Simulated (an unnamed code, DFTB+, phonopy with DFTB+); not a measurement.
**Lithium (Im-3m): cheap methods against DFT phonons**

What does a cheap method lose on the vibrations of Lithium (Im-3m)?

Program: the unnamed code. Level of theory: DFT LDA, scalar-relativistic, plane waves, PAW (first level). Results are calculated unless marked as measured.

### Step 1. The starting structure

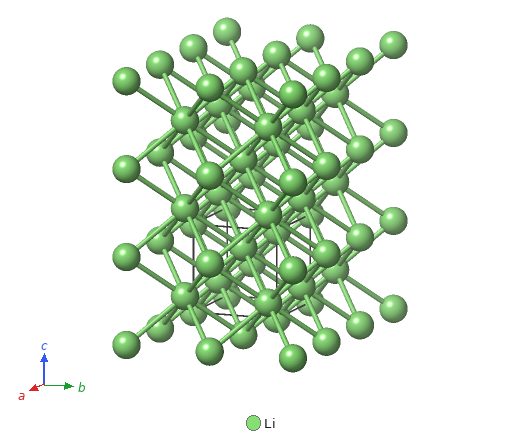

The starting structure, seen slightly off an axis (lithium green). 3×2×3 cells are drawn. This picture shows the conventional cell, with its axes. Some periodic images of atoms are drawn too.

### Step 2. A probe with smearing

A cheap run with smearing and empty bands tells whether the crystal has a gap, which sets the smearing width and the k meshes later on.

The input, input.yaml:

```yaml
crystal:
  lattice:
    - [1.75465, 1.75465, 1.75465]
    - [-1.75465, 1.75465, 1.75465]
    - [-1.75465, -1.75465, 1.75465]
  atoms:
    - { symbol: Li, position: [0.0, 0.0, 0.0] }
kpoints:
  mp_grid: { grid: [8, 8, 8] }
hamiltonian:
  xc: lda
scf:
  occupations: { method: gaussian, width: 0.1 }
output:
  forces: true
  stress: true
  eigenvalues: true
```

Command:

```console
dft run input.yaml --threads 2 --pin off --max-ram 5120MiB --backend cpu --events-out ev --progress --plain --runs-dir out
```

Numbers of over 12 decimals in the logs are rounded to 6 here.

The log of the run:

```text
Engine: dft, x86_64-unknown-linux-gnu
Pseudopotentials: kind: paw
Pseudopotential: Li, paw, valence charge 3, recommended cutoff 420 eV (normal), Li.paw
Functional definition: SPW92
  exchange = slater_x
  correlation = pw_c
Crystal: 1 atoms, lattice volume = 21.609 Å³
Basis set: ecut = 420 eV, 429 PW (Γ)
Bands: 6, of which v1, the nominal top of the filled ones, is band 2 counted from 1 (1 counted from 0)
Symmetry: 48 space group operations
Space group: Im-3m (ITA 229), of the structure as read, at distance tolerance 2.8e-5 Å
k-points: 29 of 512
Non-local potential: Li, projectors of the file, l = 0: 3, l = 1: 2, l = 2: 1
PAW form: soft (Blöchl's): semilocal exchange-correlation on the pseudo side does not see the compensation charge
PAW one-centre angular grid: Li, 110 points (default); XC on 64 Gauss nodes
[...]
E_vxc        = -12.665109  (∫ρ·V_xc dr)
  E_paw        = -18.455804  (= ΣΔE_a)
  E_vpaw       = -11.315917  (= ΣTr[D̂ρ^β])
  E_aug_tail   = 0.000010  (compensation charges beyond the density's cutoff)
  E_ewald      = -67.197595
  E_smearing   = -0.005593  (= −TS)
  E_closure    = 0.000000  (closes the sum)
  Σ components = -201.616924   (vs F -201.616924, Δ=0.00e0)
--- Forces (eV/Å), atoms counted from 1 ---
  atom   1  Li     0.00000000     0.00000000     0.00000000
  max |Σ_I F_I| component: 1.28e-32 eV/Å
--- Stress (GPa, compression-positive) ---
       -1.512488      -0.000000      -0.000000
        0.000000      -1.512488      -0.000000
       -0.000000      -0.000000      -1.512488
  P = ⅓ Tr σ = -1.5125 GPa (-15.125 kbar)
--- Band table (eV; the first three rows and the last of 29) ---
  k-point 0: bands = ["-45.0086", "-2.7134", "14.4022", "14.4022", "14.4022", "19.2876"]
  k-point 1: bands = ["-45.0061", "-2.4286", "12.6493", "13.3305", "13.9719", "17.1858"]
  k-point 2: bands = ["-45.0002", "-1.5754", "8.9789", "11.8124", "13.0168", "15.3592"]
  k-point 28: bands = ["-44.9803", "5.9233", "5.9233", "5.9233", "8.2788", "8.2788"]
[key lines of the parts left out:]
SCF converged after 6 iterations
Free energy (F): -201.616924 eV
Fermi energy:    0.754710 eV
```

The job ended after 0.42 s (2 threads of Intel Xeon Platinum 8259CL at 2.50GHz (Skylake/Cascade Lake), shared host; peak memory 0.29 GiB; 0.64 s of CPU time).

Numbers from this step:

```
pressure          : -1.512 GPa
volume per atom   : 21.61 Å³
gap on the k-mesh : 0 eV
```

No gap opens on this mesh, so smearing is kept; the start stands at -1.5 GPa.

### Step 3. Relaxing the cell and atoms

Harmonic phonons need atoms free of forces, and the cell at zero pressure is wanted, so the reference level first brings cell and atoms to rest.

input.yaml, the sections that differ from step 2:

```yaml
kpoints:
  mp_grid: { grid: [14, 14, 14] }
output:
  forces: true
  stress: true
  eigenvalues: true
  write_density: true
  write_potential: true
  elf: true
  volumetric_format: npy
relax:
  adjacent_minimum: "off"
  f_tol: 0.005
  max_steps: 80
  cell: { stress_tol: 0.05 }
# crystal, hamiltonian, scf: as in step 2
```

The log of the run:

```text
[...]
Crystal: 1 atoms, lattice volume = 21.609 Å³
Basis set: ecut = 420 eV, 429 PW (Γ)
Bands: 6, of which v1, the nominal top of the filled ones, is band 2 counted from 1 (1 counted from 0)
Symmetry: 48 space group operations
[...]
k-points: 104 of 2744
[...]
SCF iter   1: F=—  HF=-201.630482 eV  |F-HF|=—  |Δ(HF+E_count)|=         —  Δρ=4.24e-3  dr2=1.04e-3  ethr=1.77e-3  ⟨swp⟩=3.2  Hψ=4745  notcnv=0
[...]
SCF iter   6: F=-201.626226 eV  HF=-201.626226 eV  |F-HF|=2.84e-14  |Δ(HF+E_count)|=  7.67e-13  Δρ=4.53e-9  dr2=1.74e-15  ethr=1.00e-12  ⟨swp⟩=3.6  Hψ=2197  notcnv=0
SCF 1 converged in 6 iterations: F = -201.626226 eV  dr2 = 1.74e-15
[...]
relax step   1: F+E_penalty+E_count = -201.62622583 eV  Δ(F+E_penalty+E_count) = +0.000e0 eV  max|allowed force component| = 0.000e0 eV/Å  Δτ_max = 0.0000 Å  P = -1.539 GPa  Ω = 21.609 Å³  (6 SCF iters, accepted)
[...]
relax step   2: F+E_penalty+E_count = -201.63505605 eV  Δ(F+E_penalty+E_count) = -8.830e-3 eV  max|allowed force component| = 0.000e0 eV/Å  Δτ_max = 0.0000 Å  P = -0.980 GPa  Ω = 20.499 Å³  energy of the carried Pulay correction = +2.559e-5 eV  (3 SCF iters, dr2 threshold 1.00e-7 eV, accepted)
[...]
relax step   4: F+E_penalty+E_count = -201.63979347 eV  Δ(F+E_penalty+E_count) = -1.342e-4 eV  max|allowed force component| = 0.000e0 eV/Å  Δτ_max = 0.0000 Å  P = +0.013 GPa  Ω = 19.026 Å³  energy of the carried Pulay correction = +6.335e-5 eV  (3 SCF iters, dr2 threshold 9.27e-8 eV, accepted)
[...]
relax step   5: F+E_penalty+E_count = -201.63971909 eV  Δ(F+E_penalty+E_count) = +7.438e-5 eV  max|allowed force component| = 0.000e0 eV/Å  Δτ_max = 0.0000 Å  P = +0.014 GPa  Ω = 19.026 Å³  stress off target by 1.39e-2 GPa  SCF on the basis re-selected at this cell (its energy is not comparable with the rows above)  (4 SCF iters)
basis re-selected at this cell: Δ(F+E_penalty+E_count) = +7.438e-5 eV, ΔP = +0.001 GPa vs the last step (what re-selecting the basis moved, of the pressure what is left beyond the Pulay correction that the steps carried, after the strain that the cell walked since its last selection, with what the two solves' SCF thresholds leave and, on support functions, any second-order correction that the steps lacked; it is no measure of the basis error at this ecutwfc). The dense FFT grid was sized anew with the basis: this SCF ran on 20×20×20 points, the steps before it on 24×24×24, so part of this shift can come from that change (see relax.cell in the input reference). [rest of the remark cut]
SCF converged after 4 iterations
Free energy (F): -201.639719 eV
[...]
Internal energy: -201.636254 eV  (E = F + TS)
E sigma→0 (E₀):  -201.637986 eV
Entropy (-TS):   -0.003466 eV (-3.466 meV/atom)
Fermi energy:    1.101506 eV
[...]
--- Stress (GPa, compression-positive) ---
        0.013947      -0.000000       0.000000
       -0.000000       0.013947       0.000000
       -0.000000      -0.000000       0.013947
  P = ⅓ Tr σ = 0.0139 GPa (0.139 kbar)
--- Band table (eV; the first three rows and the last of 104) ---
[...]
--- Relaxed structure (4 steps of the walk, 4 accepted, 1 SCFs on fresh bases) ---
  F+E_penalty+E_count = -201.63971909 eV   max|allowed force component| = 0.000e0 eV/Å   (the final SCF, on the basis selected at the relaxed cell)
  cell:  # Å, volume = 19.0259 Å³
    - [1.681752, 1.681752, 1.681752]
    - [-1.681752, 1.681752, 1.681752]
    - [-1.681752, -1.681752, 1.681752]
  atoms:
    - { symbol: Li, position: [0.0, 0.0, 0.0] }
```

Run time: 4.4 s. Hardware: 2 threads; peak memory 0.33 GiB; 8 s of CPU time.

The steps of the relaxation:

| step | energy less that of the first step (eV) | largest force component (eV/Å) | pressure (GPa) | volume (Å³) |
| --- | --- | --- | --- | --- |
| 1 | 0.0000 | 0.0000 | -1.54 | 21.61 |
| 2 | -0.0088 | 0.0000 | -0.98 | 20.50 |
| 3 | -0.0134 | 0.0000 | 0.19 | 18.81 |
| 4 | -0.0136 | 0.0000 | 0.01 | 19.03 |
| 5* | -0.0135 | 0.0000 | 0.01 | 19.03 |

Relaxation steps marked * repeat the geometry before them on a plane-wave basis chosen anew for their cell, so energy and pressure can jump there.

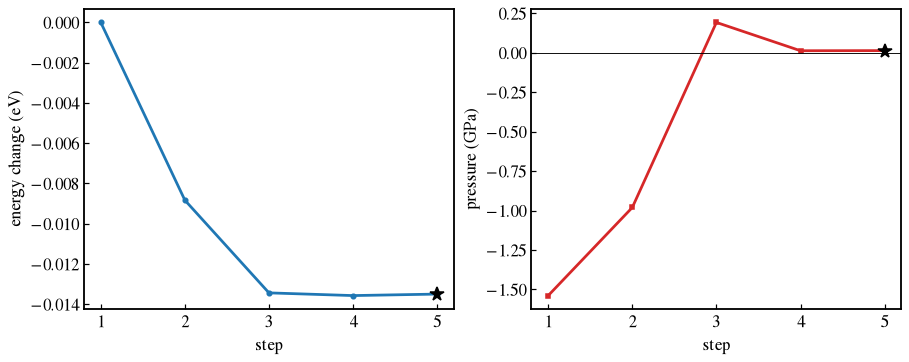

Energy and pressure along the relaxation. Stars mark steps on a basis chosen anew.

| conventional cell, symmetrised | before | after | change |
| --- | --- | --- | --- |
| a (Å) | 3.509 | 3.364 | -4.2 % |
| b (Å) | 3.509 | 3.364 | -4.2 % |
| c (Å) | 3.509 | 3.364 | -4.2 % |
| volume (Å³/atom) | 21.61 | 19.03 | -12.0 % |

Final coordinates:

```cif
data_structure
_symmetry_space_group_name_H-M 'P 1'
_symmetry_Int_Tables_number 1
_cell_length_a 2.9129
_cell_length_b 2.9129
_cell_length_c 2.9129
_cell_angle_alpha 70.529
_cell_angle_beta 109.471
_cell_angle_gamma 70.529
_cell_volume 19.03
loop_
_atom_site_label
_atom_site_type_symbol
_atom_site_fract_x
_atom_site_fract_y
_atom_site_fract_z
_atom_site_occupancy
Li1 Li 0.00000 0.00000 0.00000 1
```

Numbers from this step:

- pressure: 0.01395 GPa
- volume per atom: 19.03 Å³

### Step 4. Relaxation

The relaxed cell has no gap, so the search is taken up again with smearing on a denser mesh.

input.yaml, the sections that differ from step 3:

```yaml
crystal:
  lattice:
    - [1.6817515249, 1.6817515249, 1.6817515249]
    - [-1.6817515249, 1.6817515249, 1.6817515249]
    - [-1.6817515249, -1.6817515249, 1.6817515249]
  atoms:
    - { symbol: Li, position: [0.0, 0.0, 0.0] }
kpoints:
  mp_grid: { grid: [16, 16, 16] }
# hamiltonian, scf, output, relax: as in step 3
```

The log of the run:

```text
[...]
Crystal: 1 atoms, lattice volume = 19.026 Å³
Basis set: ecut = 420 eV, 369 PW (Γ)
Bands: 6, of which v1, the nominal top of the filled ones, is band 2 counted from 1 (1 counted from 0)
Symmetry: 48 space group operations
[...]
k-points: 145 of 4096
[...]
SCF iter   1: F=—  HF=-201.645618 eV  |F-HF|=—  |Δ(HF+E_count)|=         —  Δρ=4.52e-3  dr2=1.05e-3  ethr=1.77e-3  ⟨swp⟩=3.3  Hψ=6637  notcnv=0
[...]
SCF iter   6: F=-201.641284 eV  HF=-201.641284 eV  |F-HF|=0.00e0  |Δ(HF+E_count)|=  6.82e-13  Δρ=2.21e-9  dr2=3.32e-16  ethr=1.00e-12  ⟨swp⟩=3.6  Hψ=3057  notcnv=0
the search or the solves at the SCF's close seem to have found levels that the self-consistency loop had missed (the run counts 1). By its estimate they hold under 1e-12 electrons; where the run keeps them, the occupations were computed again with them
SCF 1 converged in 6 iterations: F = -201.641284 eV  dr2 = 3.32e-16
[...]
relax step   1: F+E_penalty+E_count = -201.64128405 eV  Δ(F+E_penalty+E_count) = +0.000e0 eV  max|allowed force component| = 0.000e0 eV/Å  Δτ_max = 0.0000 Å  P = -0.002 GPa  Ω = 19.026 Å³  (6 SCF iters, accepted)
[...]
eigensolver tolerance schedule: the retry pair's looser diagonalisation over-reported the residual by 6919323.27 of it (diagonalisation noise at 0.23 of the residual, at the tolerance the schedule requests for it); recorded, not acted on — ethr = c·dr2/N_el stays at c = 1.0e-1
[...]
SCF 2 converged in 2 iterations: F = -201.641284 eV  dr2 = 7.95e-17
relax step   2: F+E_penalty+E_count = -201.64128405 eV  Δ(F+E_penalty+E_count) = -1.137e-13 eV  max|allowed force component| = 0.000e0 eV/Å  Δτ_max = 0.0000 Å  P = -0.002 GPa  Ω = 19.026 Å³  stress off target by 2.16e-3 GPa  SCF on the basis re-selected at this cell (its energy is not comparable with the rows above)  (2 SCF iters)
basis re-selected at this cell: Δ(F+E_penalty+E_count) = -1.137e-13 eV, ΔP = -0.000 GPa vs the last step (what re-selecting the basis moved, of the pressure what is left beyond the Pulay correction that the steps carried, after the strain that the cell walked since its last selection, with what the two solves' SCF thresholds leave and, on support functions, any second-order correction that the steps lacked; it is no  [...]
SCF converged after 2 iterations
Free energy (F): -201.641284 eV
[...]
Internal energy: -201.638337 eV  (E = F + TS)
E sigma→0 (E₀):  -201.639810 eV
Entropy (-TS):   -0.002947 eV (-2.947 meV/atom)
Fermi energy:    1.102916 eV
[...]
--- Stress (GPa, compression-positive) ---
       -0.002165      -0.000000      -0.000000
       -0.000000      -0.002165       0.000000
        0.000000       0.000000      -0.002165
  P = ⅓ Tr σ = -0.0022 GPa (-0.022 kbar)
--- Band table (eV; the first three rows and the last of 145) ---
[...]
--- Relaxed structure (1 steps of the walk, 1 accepted, 1 SCFs on fresh bases) ---
[...]
cell:  # Å, volume = 19.0259 Å³
    - [1.6817515249, 1.6817515249, 1.6817515249]
    - [-1.6817515249, 1.6817515249, 1.6817515249]
    - [-1.6817515249, -1.6817515249, 1.6817515249]
  atoms:
    - { symbol: Li, position: [0.0, 0.0, 0.0] }
```

Wall time 2.2 s (2 threads); peak memory 0.34 GiB.

Little changed from the start: no atom moved by 0.005 Å and no cell edge by 0.1 %.

Worked out from the results:

| Item | Value |
| --- | --- |
| pressure | -0.002165 GPa |

### Step 5. Tight relaxation

Linear response wants forces and stress near zero, so the relaxation is tightened. Mesh or smearing change with it, which can move the cell a little.

input.yaml, the sections that differ from step 4:

```yaml
scf:
  occupations: { method: methfessel_paxton, width: 0.15 }
relax:
  adjacent_minimum: "off"
  f_tol: 0.001
  max_steps: 60
  cell: { stress_tol: 0.01 }
# crystal, kpoints, hamiltonian, output: as in step 4
```

The log of the run:

```text
[...]
Crystal: 1 atoms, lattice volume = 19.026 Å³
Basis set: ecut = 420 eV, 369 PW (Γ)
Bands: 6, of which v1, the nominal top of the filled ones, is band 2 counted from 1 (1 counted from 0)
Symmetry: 48 space group operations
[...]
k-points: 145 of 4096
[...]
SCF iter   1: F=—  HF=-201.644415 eV  |F-HF|=—  |Δ(HF+E_count)|=         —  Δρ=4.52e-3  dr2=1.05e-3  ethr=1.77e-3  ⟨swp⟩=3.5  Hψ=6605  notcnv=0
[...]
SCF iter   5: F=-201.640085 eV  HF=-201.640085 eV  |F-HF|=9.66e-13  |Δ(HF+E_count)|=   1.49e-9  S|Δr|=    0.00e0  Δρ=8.50e-8  dr2=7.19e-13  ethr=1.13e-10  ⟨swp⟩=3.4  Hψ=2588  notcnv=0
SCF 1 converged in 5 iterations: F = -201.640085 eV  dr2 = 7.19e-13
[...]
relax step   1: F+E_penalty+E_count = -201.64008498 eV  Δ(F+E_penalty+E_count) = +0.000e0 eV  max|allowed force component| = 0.000e0 eV/Å  Δτ_max = 0.0000 Å  P = -0.002 GPa  Ω = 19.026 Å³  (5 SCF iters, dr2 threshold 1.00e-7 eV, accepted)
[...]
SCF 2 converged in 2 iterations: F = -201.640085 eV  dr2 = 2.03e-13
relax step   2: F+E_penalty+E_count = -201.64008498 eV  Δ(F+E_penalty+E_count) = +0.000e0 eV  max|allowed force component| = 0.000e0 eV/Å  Δτ_max = 0.0000 Å  P = -0.002 GPa  Ω = 19.026 Å³  stress off target by 1.72e-3 GPa  SCF on the basis re-selected at this cell (its energy is not comparable with the rows above)  (2 SCF iters)
[...]
SCF converged after 2 iterations
Stability not checked: this state was not tested for a lower state beside it, because cold or Methfessel-Paxton smearing, or corrected tetrahedra, fill the levels in a way that the test cannot read (fill_not_monotonic; see scf.lower_state_search)
Free energy (F): -201.640085 eV
[...]
Internal energy: -201.639306 eV  (E = F + TS)
E sigma→0 (E₀):  -201.639890 eV
Entropy (-TS):   -0.000779 eV (-0.779 meV/atom)
Fermi energy:    1.101816 eV
[...]
--- Stress (GPa, compression-positive) ---
       -0.001716       0.000000      -0.000000
       -0.000000      -0.001716      -0.000000
       -0.000000       0.000000      -0.001716
  P = ⅓ Tr σ = -0.0017 GPa (-0.017 kbar)
--- Band table (eV; the first three rows and the last of 145) ---
[...]
--- Relaxed structure (1 steps of the walk, 1 accepted, 1 SCFs on fresh bases) ---
[...]
cell:  # Å, volume = 19.0259 Å³
    - [1.6817515249, 1.6817515249, 1.6817515249]
    - [-1.6817515249, 1.6817515249, 1.6817515249]
    - [-1.6817515249, -1.6817515249, 1.6817515249]
  atoms:
    - { symbol: Li, position: [0.0, 0.0, 0.0] }
```

It took 1.9 s on 2 threads; peak memory 0.32 GiB.

Little changed from the start: no atom moved by 0.005 Å and no cell edge by 0.1 %.

Worked out from the results:

```yaml
pressure: -0.001716 GPa
```

The pressure is down to 0.002 GPa, small enough for phonons.

### Step 6. Linear response in the unnamed code

Linear response needs no supercell and no finite shift, so it serves as the reference.

input.yaml, the sections that differ from step 5:

```yaml
output:
  eigenvalues: true
phonons:
  method: dfpt
  qmesh: [4, 4, 4]
  temperatures: { t_max: 1000, t_step: 50 }
  qpath:
    path:
      - [[0.0, 0.0, 0.0], [0.5, 0.5, -0.5], [0.5, 0.0, -0.5], [0.0, 0.0, 0.0], [0.75, 0.25, -0.25], [0.5, 0.5, -0.5]]
      - [[0.75, 0.25, -0.25], [0.5, 0.0, -0.5]]
    npoints: 12
# crystal, kpoints, hamiltonian, scf: as in step 5
# relax: removed
```

The log of the run:

```text
[...]
Crystal: 1 atoms, lattice volume = 19.026 Å³
Basis set: ecut = 420 eV, 369 PW (Γ), exchange–correlation on 40×40×40 points (8 copies of the dense FFT grid, shifted against one another)
Bands: 6, of which v1, the nominal top of the filled ones, is band 2 counted from 1 (1 counted from 0)
Symmetry: 48 space group operations
k-points: 145 of 4096
[...]
SCF iter   1: F=—  HF=-201.644415 eV  |F-HF|=—  |Δ(HF+E_count)|=         —  Δρ=4.52e-3  dr2=1.05e-3  ethr=1.77e-3  ⟨swp⟩=3.5  Hψ=6605  notcnv=0
[...]
SCF iter   5: F=-201.640085 eV  HF=-201.640085 eV  |F-HF|=1.34e-12  |Δ(HF+E_count)|=   1.62e-9  S|Δr|=    0.00e0  Δρ=1.00e-7  dr2=9.89e-13  ethr=1.00e-12  ⟨swp⟩=4.1  Hψ=3174  notcnv=0
[...]
SCF 1 converged in 5 iterations: F = -201.640085 eV  dr2 = 9.89e-13
[...]
NSCF: frozen V_eff on 145 k-points
[...]
DFPT response loops at q = (0, 0, 0) (fractional): preconditioner auto → Kerker (q_TF=auto, 2.005 Å⁻¹) (partly filled bands, converged f_vac=0.000); β = 1.00, the filter's whole step (`scf.mixing.beta` (0.50) is not read by the response loops under this deck's `scf.mixing.preconditioner`; to damp them name `kerker` or `kerker_dos`, under which they read `scf.mixing.beta`, and type it under 1.00, their step now; both keys bind the ground state too); Broyden in place of MSR1
[...]
SCF converged after 5 iterations
[...]
Free energy (F): -201.640085 eV
[...]
Internal energy: -201.639306 eV  (E = F + TS)
E sigma→0 (E₀):  -201.639890 eV
Entropy (-TS):   -0.000779 eV (-0.779 meV/atom)
Fermi energy:    1.101816 eV
[...]
--- Band table (eV; the first three rows and the last of 145) ---
[...]
--- Phonons (Γ-DFPT): 1 representative perturbation + reference (Σ response iterations 3) ---
  ASR residual: 3.027e-5 → 0.000e0 eV/Å²; symmetrization residual: 2.415e-14 eV/Å²
  ASR residual per site (eV/Å²): 3.03e-5
  Γ frequencies (cm⁻¹): 0.00 0.00 0.00
--- Phonons (arbitrary-q DFPT): 8 irreducible q on the 4×4×4 mesh ---
  q = [0.0000, 0.0000, 0.0000] (star 1, of the zone-centre solve; hermiticity 2.27e-10, symmetrization 6.84e-10): -0.00 -0.00 -0.00
  q = [0.0000, 0.0000, 0.2500] (star 12, 2 solved perturbations in 3336 linear systems a pass and spin channel, the states on 2176 of 4096 k-point pairs; hermiticity 3.53e-8, symmetrization 1.70e-8): 23.54 132.33 233.62
[...]
q = [0.2500, -0.2500, 0.2500] (star 2, 1 solved perturbation on 589 of 4096 k-point pairs; hermiticity 4.15e-9, symmetrization 2.07e-9): 273.98 273.98 273.98
[...]
sum rule: each row above includes the acoustic sum rule's correction from the zone centre's row sums; it moved no ω² by more than (1.09 cm⁻¹)²
  mesh force constants: q→R imaginary residual 0.00e0; ASR residual 3.027e-5 → 0.000e0 eV/Å²; symmetrization residual 5.657e-16 eV/Å²
  interpolated dispersion: 74 rows × 3 modes
  density of states and harmonic sums: on the 28×28×28 q-mesh, interpolated from the force constants of a 4×4×4 supercell (no non-analytic term)
  largest difference from the sums on the solved wave vectors: F 1.29e-2 eV, S 1.82e-5 and C_V 3.79e-6 eV/K
  zero-point energy: 0.040886 eV/cell   skipped modes (ω ≤ 0): 8, of them read as no rigid motion or as one in doubt: 5 (2.733e-3 modes/cell left out, lowest -21.34 cm⁻¹)   left out of the sums: 9.57e-4 of the cell's modes: C_V's classical limit lies that fraction below 3 k_B per atom; for a crystal, a wire or a layer, F and S can be off by more, and a phonons.interpolated_qmesh denser along its periods is the remedy for the sampling
```

The job ended after 78 s (2 threads; peak memory 1.1 GiB; 2.5 min of CPU time).

Worked out from the results:

```yaml
sum_rule_residual_before_enforcement: 3.03e-5 eV/Å²
lowest_frequency_on_the_path: -21.37 cm⁻¹
share_of_modes_beyond_3i_cm_minus1_on_the_dense_interpolated_mesh: 0.0017
lowest_mode_on_the_q_mesh_acoustic_ones_at_the_zone_centre_apart: 23.54 cm⁻¹
```

Frequencies (cm⁻¹) at each irreducible wavevector; negative means imaginary. Frequencies by wavevector:

| q (fractions) | star | mode 1 | mode 2 | mode 3 |
| --- | --- | --- | --- | --- |
| 0 0 0 | 1 | 0 | 0 | 0 |
| 0 0 0.25 | 12 | 23.54 | 132.3 | 233.6 |
| 0 0 -0.5 | 6 | 24.61 | 180.5 | 332.2 |
| 0 0.25 -0.5 | 24 | 127.5 | 258.9 | 311.1 |
| 0.25 0.25 0.25 | 6 | 220.1 | 230.7 | 230.7 |
| 0.25 0.25 -0.5 | 12 | 223.6 | 291.4 | 324.5 |
| 0.25 -0.25 0.25 | 2 | 274 | 274 | 274 |
| -0.5 -0.5 -0.5 | 1 | 343.5 | 343.5 | 343.5 |

The lowest mode on the 4×4×4 mesh, acoustic ones at Γ apart, lies at 24 cm⁻¹. Between the solved points the interpolation dips to 21i cm⁻¹, which a larger supercell would have to confirm.

[end of part 1 of 3]

[Host names and launcher messages were left out of these logs when they were recorded.]

[Logs are printed without paths, hosts, clocks, repeated set-up lines and the standing remarks that a program may print on its own settings, such as how far it seeks lower states.]

[Hosts, paths, dates, database ids (printed as entryN), source tags and the programs' standing remarks are cut or masked in the printed files.]
